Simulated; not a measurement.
# BaAlSi: a listed cell, distorted in several ways

How do energy, forces, pressure and gap of BaAlSi change under moves of single atoms, further strains and shifts, distortions that keep the symmetry, other functionals? Each case is one self-consistent run.

Program: an electronic-structure code. Level of theory: DFT PBE, scalar-relativistic, plane waves, PAW. These are calculated values, not measurements.

## 1. Starting point

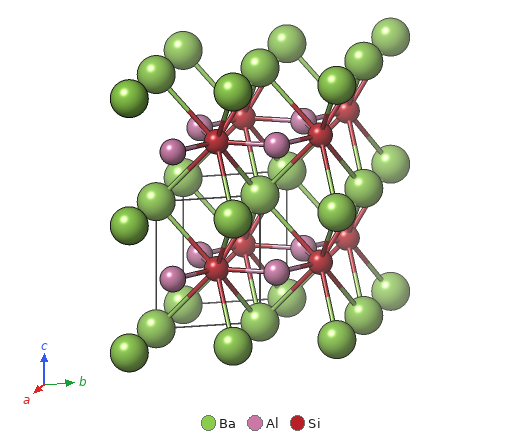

Start, viewed slightly off an axis; barium green, aluminium pink, silicon red. 2×2×2 cells are drawn. Atoms on the faces are drawn again on the opposite ones.

Coordinates:

```
Ba Al Si
1.0
     4.30761    0.00000    0.00000
    -2.15381    3.73050    0.00000
     0.00000    0.00000    5.22585
Ba Al Si
1 1 1
Direct
  0.00000 0.00000 0.00000
  0.66667 0.33333 0.50000
  0.33333 0.66667 0.50000
```

The structure comes from the Materials Project (structure only).

## 2. A change within the space group

What differs from the listed cell: strain xx, yy, zz, yz, xz, xy = +0.6, +0.6, +6.6, +0.0, +0.0, +0.0 %.

Input file input.yaml:

```yaml
crystal:
  lattice:
    - [4.3320816689, 0.0, 0.0]
    - [-2.1660408345, 3.7516927766, 0.0]
    - [0.0, 0.0, 5.5690891244]
  atoms:
    - { symbol: Ba, position: [0.0, 0.0, 0.0] }
    - { symbol: Al, position: [0.6666666667, 0.3333333333, 0.5] }
    - { symbol: Si, position: [0.3333333333, 0.6666666667, 0.5] }
basis:
  ecutwfc: 420
kpoints:
  mp_grid: { grid: [12, 12, 8] }
hamiltonian:
  xc: pbe
scf:
  occupations: { method: gaussian, width: 0.1 }
output:
  forces: true
  stress: true
  eigenvalues: true
```

Output, cut to the lines that bear on the results:

```text
Warning: RAYON_NUM_THREADS=1 ignored (pool sized by the plan → 1); use --threads N
[...]
Pseudopotentials: kind: paw
Pseudopotential: Ba, paw, valence charge 10, recommended cutoff 420 eV (normal), Ba.paw
Pseudopotential: Al, paw, valence charge 3, recommended cutoff 420 eV (normal), Al.paw
Pseudopotential: Si, paw, valence charge 4, recommended cutoff 420 eV (normal), Si.paw
Functional definition: PBE
[...]
Crystal: 3 atoms, lattice volume = 90.512 Å³
Basis set: ecut = 420 eV, 1765 PW (Γ), exchange–correlation on 60×60×80 points (8 copies of the dense FFT grid, shifted against one another)
Bands: 13, of which v1, the nominal top of the filled ones, is band 9 counted from 1 (8 counted from 0)
Symmetry: 12 space group operations
Space group: P-6m2 (ITA 187), of the structure as read, at distance tolerance 4.5e-5 Å
k-points: 95 of 1152 (time reversal used)
[...]
SCF iter   1: F=—  HF=-7123.949828 eV  |F-HF|=—  |Δ(HF+E_count)|=         —  Δρ=3.23e-3  dr2=3.55e-2  ethr=1.77e-3  ⟨swp⟩=7.2  Hψ=9314  notcnv=0
[...]
SCF iter   7: F=-7123.939857 eV  HF=-7123.939857 eV  |F-HF|=1.62e-9  |Δ(HF+E_count)|=   9.05e-8  Δρ=2.27e-6  dr2=7.60e-9  ethr=5.88e-10  ⟨swp⟩=6.5  Hψ=6843  notcnv=0
[...]
SCF converged after 7 iterations
Free energy (F): -7123.939857 eV
[...]
E sigma→0 (E₀):  -7123.935899 eV
Entropy (-TS):   -0.007916 eV (-2.639 meV/atom)
Fermi energy:    6.809800 eV
[...]
--- Forces (eV/Å), atoms counted from 1 ---
  atom   1  Ba     0.00000000     0.00000000     0.00000000
  atom   2  Al    -0.00000000    -0.00000000     0.00000000
  atom   3  Si     0.00000000     0.00000000     0.00000000
[...]
--- Stress (GPa, compression-positive) ---
       -1.549946       0.000000       0.000000
        0.000000      -1.549946       0.000000
        0.000000       0.000000      -4.712889
  P = ⅓ Tr σ = -2.6043 GPa (-26.043 kbar)
--- Band table (eV; the first three rows and the last of 95) ---
  k-point 0: bands = ["-21.3676", "-6.6281", "-6.3603", "-6.3603", "-2.3126", "5.0531", "5.8407", "5.8407", "6.1747", "7.5925", "9.3836", "9.3836", "10.1498"]
[...]
```

Wall time 23 s (1 thread of an Arm CPU, shared host); peak memory 0.43 GiB.

## 3. A change within a subgroup

The change: strain xx, yy, zz, yz, xz, xy = +7.3, +0.4, +3.4, -1.3, +0.8, +6.0 %; atoms moved by 0.25 Å root mean square, at most 0.35 Å.

Input file input.yaml:

```yaml
crystal:
  lattice:
    - [4.6218118147, 0.2584568651, 0.0335993925]
    - [-2.0870756964, 3.6149287269, -0.0671614937]
    - [0.0407616688, -0.0705490421, 5.4046314685]
  atoms:
    - { symbol: Ba, position: [0.0427102273, 0.0213551136, 0.0] }
    - { symbol: Al, position: [0.5720421239, 0.286021062, 0.5] }
    - { symbol: Si, position: [0.3852476488, 0.6926238244, 0.5] }
basis:
  ecutwfc: 420
kpoints:
  mp_grid: { grid: [10, 10, 8] }
hamiltonian:
  xc: pbe
scf:
  occupations: { method: gaussian, width: 0.1 }
output:
  forces: true
  stress: true
  eigenvalues: true
```

Output, cut to the lines that bear on the results:

```text
Warning: 1 symmetry operations that the atoms keep within the bar at which the run's group was sought (crystal.symmetry.tolerance 1.0e-5, or twice it) were not taken beside the 1 unitary ones that the detection took (of a slab, those that keep its plane). If the more symmetric cell is [...]
Warning: RAYON_NUM_THREADS=1 ignored (pool sized by the plan → 1); use --threads N
[...]
Pseudopotentials: kind: paw
Pseudopotential: Ba, paw, valence charge 10, recommended cutoff 420 eV (normal), Ba.paw
Pseudopotential: Al, paw, valence charge 3, recommended cutoff 420 eV (normal), Al.paw
Pseudopotential: Si, paw, valence charge 4, recommended cutoff 420 eV (normal), Si.paw
Functional definition: PBE
[...]
Crystal: 3 atoms, lattice volume = 93.191 Å³
Basis set: ecut = 420 eV, 1821 PW (Γ), exchange–correlation on 64×60×80 points (8 copies of the dense FFT grid, shifted against one another)
Bands: 13, of which v1, the nominal top of the filled ones, is band 9 counted from 1 (8 counted from 0)
Symmetry: 1 space group operations
Space group: P1 (ITA 1), of the structure as read, at distance tolerance 4.5e-5 Å
k-points: 404 of 800 (time reversal used)
[...]
SCF iter   1: F=—  HF=-7122.863620 eV  |F-HF|=—  |Δ(HF+E_count)|=         —  Δρ=3.43e-3  dr2=3.11e-2  ethr=1.77e-3  ⟨swp⟩=7.0  Hψ=39425  notcnv=0
[...]
SCF iter   7: F=-7122.856052 eV  HF=-7122.856052 eV  |F-HF|=7.18e-10  |Δ(HF+E_count)|=   4.36e-8  Δρ=1.89e-6  dr2=6.33e-9  ethr=5.88e-10  ⟨swp⟩=6.3  Hψ=30343  notcnv=0
[...]
SCF converged after 7 iterations
Free energy (F): -7122.856052 eV
[...]
E sigma→0 (E₀):  -7122.849276 eV
Entropy (-TS):   -0.013552 eV (-4.517 meV/atom)
Fermi energy:    6.586109 eV
[...]
--- Forces (eV/Å), atoms counted from 1 ---
  atom   1  Ba    -0.37694920    -0.21763337     0.00002340
  atom   2  Al     2.09209458     1.20784341    -0.00001501
  atom   3  Si    -1.71514736    -0.99021101    -0.00000833
[...]
--- Stress (GPa, compression-positive) ---
        1.831496      -4.886578      -0.142181
       -4.886571       7.473872       0.245830
       -0.142181       0.245831      -3.963945
  P = ⅓ Tr σ = 1.7805 GPa (17.805 kbar)
--- Band table (eV; the first three rows and the last of 404) ---
  k-point 0: bands = ["-21.7163", "-6.9493", "-6.8012", "-6.7107", "-2.7139", "4.5058", "4.7420", "5.7091", "6.0527", "6.9916", "7.8193", "9.5902", "9.7153"]
[...]
```

Run time: 96 s. Hardware: 1 thread of an Arm CPU, shared host; peak memory 0.8 GiB.

## 4. A single atom displaced

Against the listed cell: atom 2 (Al) moved by 0.22 Å.

Input file input.yaml:

```yaml
crystal:
  lattice:
    - [4.307614419, 0.0, 0.0]
    - [-2.1538072095, 3.7305035166, 0.0]
    - [0.0, 0.0, 5.22585497]
  atoms:
    - { symbol: Ba, position: [0.0, 0.0, 0.0] }
    - { symbol: Al, position: [0.6380804273, 0.2843185022, 0.4751370827] }
    - { symbol: Si, position: [0.3333333333, 0.6666666667, 0.5] }
basis:
  ecutwfc: 420
kpoints:
  mp_grid: { grid: [12, 12, 8] }
hamiltonian:
  xc: pbe
scf:
  occupations: { method: gaussian, width: 0.1 }
output:
  forces: true
  stress: true
  eigenvalues: true
```

Output, cut to the lines that bear on the results:

```text
Warning: RAYON_NUM_THREADS=1 ignored (pool sized by the plan → 1); use --threads N
[...]
Pseudopotentials: kind: paw
Pseudopotential: Ba, paw, valence charge 10, recommended cutoff 420 eV (normal), Ba.paw
Pseudopotential: Al, paw, valence charge 3, recommended cutoff 420 eV (normal), Al.paw
Pseudopotential: Si, paw, valence charge 4, recommended cutoff 420 eV (normal), Si.paw
Functional definition: PBE
[...]
Crystal: 3 atoms, lattice volume = 83.977 Å³
Basis set: ecut = 420 eV, 1607 PW (Γ), exchange–correlation on 60×60×72 points (8 copies of the dense FFT grid, shifted against one another)
Bands: 13, of which v1, the nominal top of the filled ones, is band 9 counted from 1 (8 counted from 0)
Symmetry: 1 space group operations
Space group: P1 (ITA 1), of the structure as read, at distance tolerance 4.4e-5 Å
k-points: 580 of 1152 (time reversal used)
[...]
SCF iter   1: F=—  HF=-7123.861938 eV  |F-HF|=—  |Δ(HF+E_count)|=         —  Δρ=2.71e-3  dr2=1.96e-2  ethr=1.77e-3  ⟨swp⟩=7.2  Hψ=56375  notcnv=0
[...]
SCF iter   7: F=-7123.856550 eV  HF=-7123.856550 eV  |F-HF|=4.40e-10  |Δ(HF+E_count)|=   1.80e-8  Δρ=1.54e-6  dr2=3.65e-9  ethr=5.88e-10  ⟨swp⟩=6.3  Hψ=41187  notcnv=0
[...]
SCF converged after 7 iterations
Free energy (F): -7123.856550 eV
[...]
E sigma→0 (E₀):  -7123.852380 eV
Entropy (-TS):   -0.008339 eV (-2.780 meV/atom)
Fermi energy:    7.403739 eV
[...]
--- Forces (eV/Å), atoms counted from 1 ---
  atom   1  Ba    -0.02898713    -0.21953587    -0.22668550
  atom   2  Al     0.11093377     2.00871278     0.18335110
  atom   3  Si    -0.08194683    -1.78917597     0.04333165
[...]
--- Stress (GPa, compression-positive) ---
       -0.893527      -0.102215       0.012191
       -0.102215       3.349747      -0.213373
        0.012191      -0.213373      -0.580878
  P = ⅓ Tr σ = 0.6251 GPa (6.251 kbar)
--- Band table (eV; the first three rows and the last of 580) ---
  k-point 0: bands = ["-20.3994", "-5.7419", "-5.4156", "-5.4003", "-1.8279", "5.9112", "5.9667", "6.7001", "7.0006", "8.1691", "9.5724", "10.3054", "11.2552"]
[...]
```

It took 2.1 min on 1 thread of an Arm CPU, shared host; peak memory 0.94 GiB.

## 5. Another functional, on a distorted cell: r2SCAN

Against the listed cell: strain xx, yy, zz, yz, xz, xy = +2.2, +2.2, +2.2, +0.0, +0.0, +0.0 %.

Input file input.yaml:

```yaml
crystal:
  lattice:
    - [4.402597317, 0.0, 0.0]
    - [-2.2012986585, 3.8127611191, 0.0]
    - [0.0, 0.0, 5.3410850721]
  atoms:
    - { symbol: Ba, position: [0.0, 0.0, 0.0] }
    - { symbol: Al, position: [0.6666666667, 0.3333333333, 0.5] }
    - { symbol: Si, position: [0.3333333333, 0.6666666667, 0.5] }
basis:
  ecutwfc: 500
kpoints:
  mp_grid: { grid: [12, 12, 8] }
hamiltonian:
  xc: r2scan
scf:
  occupations: { method: gaussian, width: 0.1 }
output:
  forces: true
  stress: true
  eigenvalues: true
```

Output, cut to the lines that bear on the results:

```text
Warning: RAYON_NUM_THREADS=1 ignored (pool sized by the plan → 1); use --threads N
[...]
Pseudopotentials: kind: paw
Pseudopotential: Ba, paw, valence charge 10, recommended cutoff 500 eV (meta_gga), Ba.paw
Pseudopotential: Al, paw, valence charge 3, recommended cutoff 500 eV (meta_gga), Al.paw
Pseudopotential: Si, paw, valence charge 4, recommended cutoff 500 eV (meta_gga), Si.paw
Functional definition: r2SCAN
[...]
Crystal: 3 atoms, lattice volume = 89.656 Å³
Basis set: ecut = 500 eV, 2251 PW (Γ), exchange–correlation on 144×144×160 points (64 copies of the dense FFT grid, shifted against one another)
Bands: 13, of which v1, the nominal top of the filled ones, is band 9 counted from 1 (8 counted from 0)
Symmetry: 12 space group operations
Space group: P-6m2 (ITA 187), of the structure as read, at distance tolerance 4.5e-5 Å
k-points: 95 of 1152 (time reversal used)
[...]
SCF iter   7: F=-7145.285630 eV  HF=-7145.285630 eV  |F-HF|=6.75e-9  |Δ(HF+E_count)|=   2.03e-7  Δρ=3.13e-6  dr2=8.73e-9  dr2_τ=3.19e-10  ethr=5.88e-10  ⟨swp⟩=7.5  Hψ=7514  notcnv=0
[...]
SCF converged after 7 iterations
Free energy (F): -7145.285630 eV
[...]
E sigma→0 (E₀):  -7145.282492 eV
Entropy (-TS):   -0.006275 eV (-2.092 meV/atom)
Fermi energy:    6.968035 eV
[...]
--- Forces (eV/Å), atoms counted from 1 ---
  atom   1  Ba     0.00000000    -0.00000000     0.00000000
  atom   2  Al     0.00000000     0.00000000     0.00000000
  atom   3  Si    -0.00000000    -0.00000000     0.00000000
[...]
--- Stress (GPa, compression-positive) ---
       -3.387971       0.000000       0.000000
        0.000000      -3.387971       0.000000
        0.000000       0.000000      -2.646454
  P = ⅓ Tr σ = -3.1408 GPa (-31.408 kbar)
--- Band table (eV; the first three rows and the last of 95) ---
  k-point 0: bands = ["-22.1345", "-7.0188", "-6.7686", "-6.7686", "-2.6260", "5.1763", "5.6803", "5.6803", "6.6389", "7.5857", "9.5238", "9.5238", "10.7818"]
[...]
```

Run time: 54 s. Hardware: 1 thread of an Arm CPU, shared host; peak memory 0.57 GiB.

(Continued in part 2 of 2.)
